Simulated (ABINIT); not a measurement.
# A GW chain in ABINIT: Ag3SI (R3)

Wanted: ground state, empty states, screening and self-energy for Ag3SI (R3).

Program: ABINIT 10.8.3. Level of theory: LDA and many-body steps on it, plane waves. Results are calculated unless marked as measured.

### Step 1. Set-up

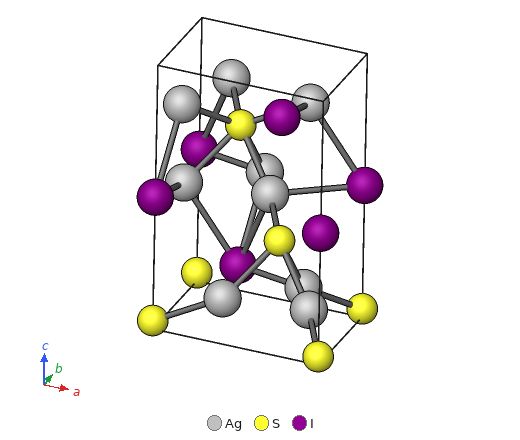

The cell as given, slightly off an axis (silver light grey, sulfur yellow, iodine purple). This picture shows the conventional cell, with its axes. Bonds to atoms that aren't drawn are left out. Some periodic images of atoms are drawn too.

The cell and positions come from the Crystallography Open Database and are kept as given unless a step says otherwise. Spin-orbit coupling is left out unless a step names it.

### Step 2. Ground state

This step: ABINIT 10.8.3; DFT, LDA, plane waves, norm-conserving pseudopotentials.

The ground-state density comes first.

File run.abi:

```
acell 3*1.0 Angstrom
rprim 
  3.441686693909 1.987058739195 2.810125418200
  -3.441686693909 1.987058739195 2.810125418200
  0.000000000000 -3.974117478390 2.810125418200
ntypat 3
znucl 47 16 53
natom 5
typat 1 1 1 2 3
xred 
  0.530000000000 0.889500000000 0.017500000000
  0.017500000000 0.530000000000 0.889500000000
  0.889500000000 0.017500000000 0.530000000000
  0.031900000000 0.031900000000 0.031900000000
  0.500000000000 0.500000000000 0.500000000000
pp_dirpath "pseudos"
pseudos "Ag.upf, S.upf, I.upf"
ecut 39
ngkpt 4 4 4
nshiftk 1
shiftk 0 0 0
kptopt 1
chksymbreak 0
nband 41
occopt 1
tolvrs 1e-10
nstep 60
prtwf 0
optforces 0
optstress 0
indata_prefix "in"
outdata_prefix "out"
tmpdata_prefix "tmp"
```

Started as:

```console
OMP_NUM_THREADS=1 mpirun -n 4 abinit run.abi > log
```

Numbers of over 12 decimals in the logs are rounded to 6 here.

The log of the run:

```text
.Version 10.8.3 of ABINIT. v10.8.2 released Aug 2026.

 Symmetries : space group R3 (#146); Bravais hR (rhombohedral)
================================================================================
 Values of the parameters that define the memory need of the present run
     intxc =       0    ionmov =       0      iscf =       7    lmnmax =       6
     lnmax =       6     mgfft =      54  mpssoang =       3    mqgrid =    3001
     natom =       5  nloc_mem =       1    nspden =       1   nspinor =       1
    nsppol =       1      nsym =       3    n1xccc =    2501    ntypat =       3
    occopt =       1   xclevel =       1
-    mband =          41        mffmem =           1         mkmem =           4
       mpw =        9070          nfft =      157464          nkpt =          14
================================================================================
  Rough estimation (10% accuracy) of disk space for files :
================================================================================

--------------------------------------------------------------------------------
------------- Echo of variables that govern the present computation ------------
--------------------------------------------------------------------------------
 -outvars: echo values of preprocessed input variables --------
            acell      1.8897261259E+00  1.8897261259E+00  1.8897261259E+00 Bohr

      chksymbreak           0
             ecut      3.90000000E+01 Hartree
-          fftalg         312

              ixc       -1012
              kpt      0.00000000E+00  0.00000000E+00  0.00000000E+00
                       2.50000000E-01  0.00000000E+00  0.00000000E+00
                       5.00000000E-01  0.00000000E+00  0.00000000E+00
                       2.50000000E-01  2.50000000E-01  0.00000000E+00
                       5.00000000E-01  2.50000000E-01  0.00000000E+00
                      -2.50000000E-01  2.50000000E-01  0.00000000E+00
                       2.50000000E-01  5.00000000E-01  0.00000000E+00
                       5.00000000E-01  5.00000000E-01  0.00000000E+00
                       2.50000000E-01  2.50000000E-01  2.50000000E-01
                       5.00000000E-01  2.50000000E-01  2.50000000E-01
                      -2.50000000E-01  2.50000000E-01  2.50000000E-01
[...]
kptrlatt        4    0    0      0    4    0      0    0    4
          kptrlen      3.67913047E+01
P           mkmem           4
            natom           5
            nband          41
            ngfft          54      54      54
             nkpt          14
            nstep          60
             nsym           3
           ntypat           3
              occ      2.000000  2.000000  2.000000  2.000000  2.000000  2.000000
                       2.000000  2.000000  2.000000  2.000000  2.000000  2.000000
                       2.000000  2.000000  2.000000  2.000000  2.000000  2.000000
                       2.000000  2.000000  2.000000  2.000000  2.000000  2.000000
                       2.000000  2.000000  2.000000  2.000000  2.000000  2.000000
                       2.000000  2.000000  2.000000  2.000000  2.000000  0.000000
                       0.000000  0.000000  0.000000  0.000000  0.000000
        optforces           0
        optstress           0
            prtwf           0
            rprim      3.4416866939E+00  1.9870587392E+00  2.8101254182E+00
[...]
spgroup         146

           tolvrs      1.00000000E-10

             xred      5.3000000000E-01  8.8950000000E-01  1.7500000000E-02
[...]
znucl       47.00000   16.00000   53.00000

================================================================================

 chkinp: Checking input parameters for consistency.

================================================================================
== DATASET  1 ==================================================================
-   mpi_nproc: 4, omp_nthreads: 1 (-1 if OMP is not activated)

--- !DatasetInfo
iteration_state: {dtset: 1, }
dimensions: {natom: 5, nkpt: 14, mband: 41, nsppol: 1, nspinor: 1, nspden: 1, mpw: 9070, }
cutoff_energies: {ecut:  39.0, pawecutdg:  -1.0, }
electrons: {nelect:   7.00000000E+01, charge:   0.00000000E+00, occopt:   1.00000000E+00, tsmear:   1.00000000E-02, }

 Real(R)+Recip(G) space primitive vectors, cartesian coordinates (Bohr,Bohr^-1):
 R(1)=  6.5038453  3.7549968  5.3103674  G(1)=  0.0768776  0.0443853  0.0627703
 R(2)= -6.5038453  3.7549968  5.3103674  G(2)= -0.0768776  0.0443853  0.0627703
 R(3)=  0.0000000 -7.5099936  5.3103674  G(3)=  0.0000000 -0.0887706  0.0627703
 Unit cell volume ucvol=  7.7813615E+02 bohr^3
 Angles (23,13,12)=  9.00000000E+01  9.00000000E+01  9.00000000E+01 degrees

 getcut: wavevector=  0.0000  0.0000  0.0000  ngfft=  54  54  54
         ecut(hartree)=     39.000   => boxcut(ratio)=   2.08839

--- Pseudopotential description ------------------------------------------------
- Ag Generated using ONCVPSP code by D. R. Hamann
- 47.00000  19.00000  180309                  znucl, zion, pspdat
12 -1012 2 -1 1484                            pspcod,pspxc,lmax,lloc,mmax
     nproj     2     2     2
  pspatm : epsatm=   27.75151743
         --- l  ekb(1:nproj) -->
[...]
pspatm: atomic psp has been read  and splines computed

- S Generated using ONCVPSP code by D. R. Hamann
- 16.00000   6.00000  180309                  znucl, zion, pspdat
12 -1012 2 -1 1132                            pspcod,pspxc,lmax,lloc,mmax
     nproj     2     2     2
  pspatm : epsatm=    8.64647033
         --- l  ekb(1:nproj) -->
[...]
pspatm: atomic psp has been read  and splines computed

- I Generated using ONCVPSP code by D. R. Hamann
- 53.00000   7.00000  180309                  znucl, zion, pspdat
12 -1012 2 -1 1182                            pspcod,pspxc,lmax,lloc,mmax
     nproj     2     2     2
  pspatm : epsatm=   17.18700033
         --- l  ekb(1:nproj) -->
[...]
pspatm: atomic psp has been read  and splines computed

   7.63616161E+03                                ecore*ucvol(ha*bohr**3)
--------------------------------------------------------------------------------

_setup2: Arith. and geom. avg. npw (full set) are    9056.047    9056.032

================================================================================

--- !BeginCycle
iteration_state: {dtset: 1, }
solver: {iscf: 7, nstep: 60, nline: 4, wfoptalg: 0, }
tolerances: {tolvrs: 1.00E-10, }

     iter   Etot(hartree)      deltaE(h)  residm     vres2
 ETOT  1  -486.41787777255    -4.864E+02 1.736E-01 4.845E+03
 ETOT  2  -487.41702807203    -9.992E-01 2.725E-02 8.657E+03
 ETOT  3  -488.89180325672    -1.475E+00 1.200E-02 9.753E+02
 ETOT  4  -488.97686187201    -8.506E-02 4.041E-03 3.804E+02
 ETOT  5  -489.02552446528    -4.866E-02 1.009E-03 6.216E+01
 ETOT  6  -489.03446025410    -8.936E-03 7.165E-04 3.307E-01
 ETOT  7  -489.03415752973     3.027E-04 2.786E-04 2.488E+00
 ETOT  8  -489.03455148276    -3.940E-04 1.976E-04 1.371E-03
 ETOT  9  -489.03455186437    -3.816E-07 6.884E-05 1.132E-03
 ETOT 10  -489.03455201678    -1.524E-07 5.593E-05 1.177E-05
 ETOT 11  -489.03455201829    -1.512E-09 1.800E-05 1.950E-07
 ETOT 12  -489.03455201832    -2.586E-11 1.554E-05 3.013E-09
 ETOT 13  -489.03455201831     4.832E-12 4.806E-06 3.253E-10
 ETOT 14  -489.03455201831    -3.467E-12 4.748E-06 3.812E-11

 At SCF step   14       vres2   =  3.81E-11 < tolvrs=  1.00E-10 =>converged.

--- !ResultsGS
iteration_state: {dtset: 1, }
comment   : Summary of ground state results
lattice_vectors:
- [  6.5038453,   3.7549968,   5.3103674, ]
- [ -6.5038453,   3.7549968,   5.3103674, ]
- [  0.0000000,  -7.5099936,   5.3103674, ]
lattice_lengths: [   9.19783,    9.19783,    9.19783, ]
lattice_angles: [ 90.000,  90.000,  90.000, ] # degrees, (23, 13, 12)
lattice_volume:   7.7813615E+02
convergence: {deltae: -3.467E-12, res2:  3.812E-11, residm:  4.748E-06, diffor:  0.000E+00, }
etotal    :  -4.89034552E+02
entropy   :   0.00000000E+00
fermie    :   1.99526610E-01
cartesian_stress_tensor: null
pressure_GPa: null
xred      :
- [  5.3000E-01,   8.8950E-01,   1.7500E-02, Ag]
- [  1.7500E-02,   5.3000E-01,   8.8950E-01, Ag]
- [  8.8950E-01,   1.7500E-02,   5.3000E-01, Ag]
- [  3.1900E-02,   3.1900E-02,   3.1900E-02,  S]
- [  5.0000E-01,   5.0000E-01,   5.0000E-01,  I]
cartesian_forces: null
force_length_stats: {min: null, max: null, mean: null, }

 Integrated electronic density in atomic spheres:
 ------------------------------------------------
 Atom  Sphere_radius  Integrated_density
[...]
================================================================================

 ----iterations are completed or convergence reached----

 Mean square residual over all n,k,spin=   19.431E-09; max=  47.483E-07
 reduced coordinates (array xred) for    5 atoms
       0.530000000000      0.889500000000      0.017500000000
       0.017500000000      0.530000000000      0.889500000000
       0.889500000000      0.017500000000      0.530000000000
       0.031900000000      0.031900000000      0.031900000000
       0.500000000000      0.500000000000      0.500000000000
 rms dE/dt=  0.0000E+00; max dE/dt=  0.0000E+00; dE/dt below (all hartree)
    1       0.000000000000      0.000000000000      0.000000000000
    2       0.000000000000      0.000000000000      0.000000000000
    3       0.000000000000      0.000000000000      0.000000000000
    4       0.000000000000      0.000000000000      0.000000000000
    5       0.000000000000      0.000000000000      0.000000000000

 cartesian coordinates (angstrom) at end:
    1     -1.237286     2.751083     4.038150
    2     -1.763864    -2.447063     4.038150
    3      3.001151    -0.304020     4.038150
    4     -0.000000    -0.000000     0.268929
    5      0.000000     0.000000     4.215188
 length scales=  1.889726125908  1.889726125908  1.889726125908 bohr
              =  1.000000000000  1.000000000000  1.000000000000 angstroms
 prteigrs : about to open file out_EIG
 Fermi (or HOMO) energy (hartree) =   0.19953   Average Vxc (hartree)=  -0.39746
 Eigenvalues (hartree) for nkpt=  14  k points:
 kpt#   1, nband= 41, wtk=  0.01563, kpt=  0.0000  0.0000  0.0000 (reduced coord)
  -3.12999   -3.12984   -3.12984   -1.79278   -1.79240   -1.79240   -1.79096   -1.79096
  -1.79081   -1.79058   -1.79058   -1.79039   -0.27865   -0.25106    0.03343    0.03343
   0.03512    0.05182    0.05428    0.05428    0.06468    0.06468    0.06700    0.08247
   0.08247    0.08856    0.09768    0.09768    0.10143    0.11372    0.11372    0.12004
   0.18021    0.18525    0.18525    0.21864    0.27991    0.27991    0.46469    0.47317
   0.47317
 prteigrs : prtvol=0 or 1, do not print more k-points.

--- !EnergyTerms
iteration_state     : {dtset: 1, }
comment             : Components of total free energy in Hartree
kinetic             :  1.66085401387717E+02
hartree             :  1.60378143057073E+02
xc                  : -7.62041643560069E+01
Ewald energy        : -2.78155087648508E+02
psp_core            :  9.81340035584895E+00
local_psp           : -4.67416266567200E+02
non_local_psp       : -3.53597824723797E+00
total_energy        : -4.89034552018315E+02
total_energy_eV     : -1.33073080826007E+04
band_energy         : -4.84170002343334E+01

== END DATASET(S) ==============================================================
================================================================================

 -outvars: echo values of variables after computation  --------
           etotal     -4.8903455202E+02
            nband          41
             nkpt          14
          spgroup         146
 [... the other variables as echoed above ...]

 Calculation completed.
```

Run time: 86 s. Hardware: 4 MPI ranks of Arm Neoverse V1, shared host; peak memory 0.45 GiB; 5.7 min of CPU time.

Numbers from this step:

```
total energy               : -13307.3081 eV
gap                        : 0.5200 eV
k of the valence top       : 0.5, 0.5, 0
k of the conduction bottom : 0, 0, 0
least direct gap           : 0.9086 eV
```

The gap is indirect, with the least direct gap 0.39 eV higher.

(Continued in part 2 of 3.)

[Paths, hosts, dates, memory and timing lines, banners, echoed tables and standing remarks are left out of the program output.]

[Logs are printed without paths, hosts, clocks, repeated set-up lines and the standing remarks that a program may print on its own settings, such as how far it seeks lower states.]

[Runs of the session that timed out or met a known fault of the program may be left out.]

[Hosts, paths, dates, database ids (printed as entryN), source tags and the programs' standing remarks are cut or masked in the printed files.]

[G0W0 gaps are taken among the corrected bands and points alone; a level outside them can change the order at an edge.]

[Where the unnamed code stands beside ABINIT at settings called matched, ABINIT's density can come from a denser mesh and the files from another edition; pairs whose starting gaps differed by over 0.03 eV were left out, so agreement reads better than it is.]
